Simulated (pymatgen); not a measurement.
# Replacing Sb by V in SrSb₂O₆: what the powder lines tell

SrSb₂O₆, monoclinic, space group C2/c (No. 15), a = 12.595 Å, b = 7.414 Å, c = 12.598 Å and β = 109.3° (computed by DFT). Kinematic patterns for neutrons of 1.594 Å, with 50 % of the Sb atoms replaced at random by V. Each pattern is scaled to its strongest line.

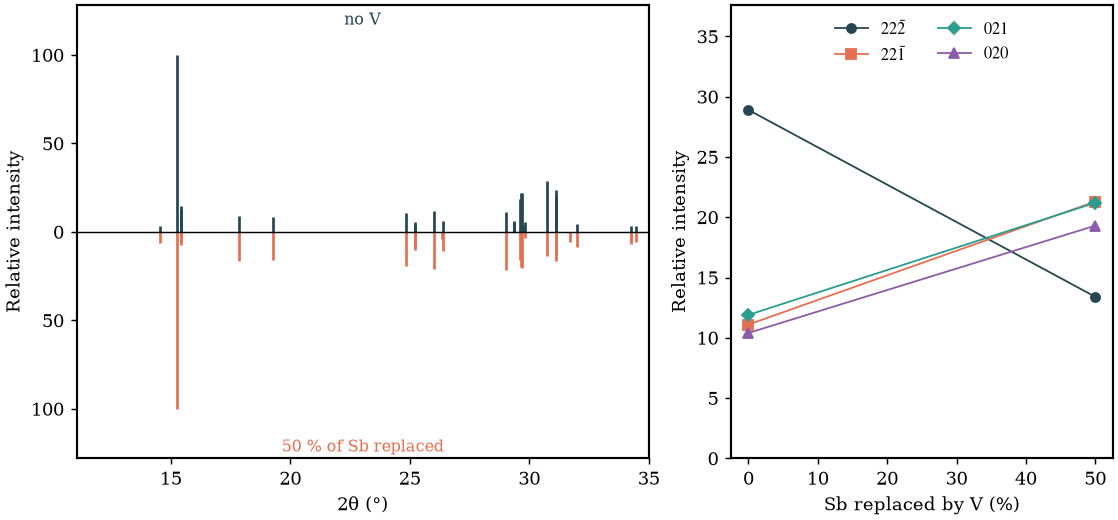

(222̄) at 30.75° changes most, from 29 % of the strongest line to 13 %. For neutrons Sb has a scattering length of 5.6 fm and V one of −0.4 fm, so the site's average goes to 2.6 fm. The cell was kept fixed, so the lines stay where they are; in a real solid solution the lattice constants would change too and shift them. Whether SrSb₂O₆ takes this structure at room conditions isn't tested here.

What the underlying runs cost (pymatgen, neutron powder pattern, SrSb2O6): 2 runs, 2.8 to 2.9 s each, on 1 thread of Arm Neoverse N1, shared host.
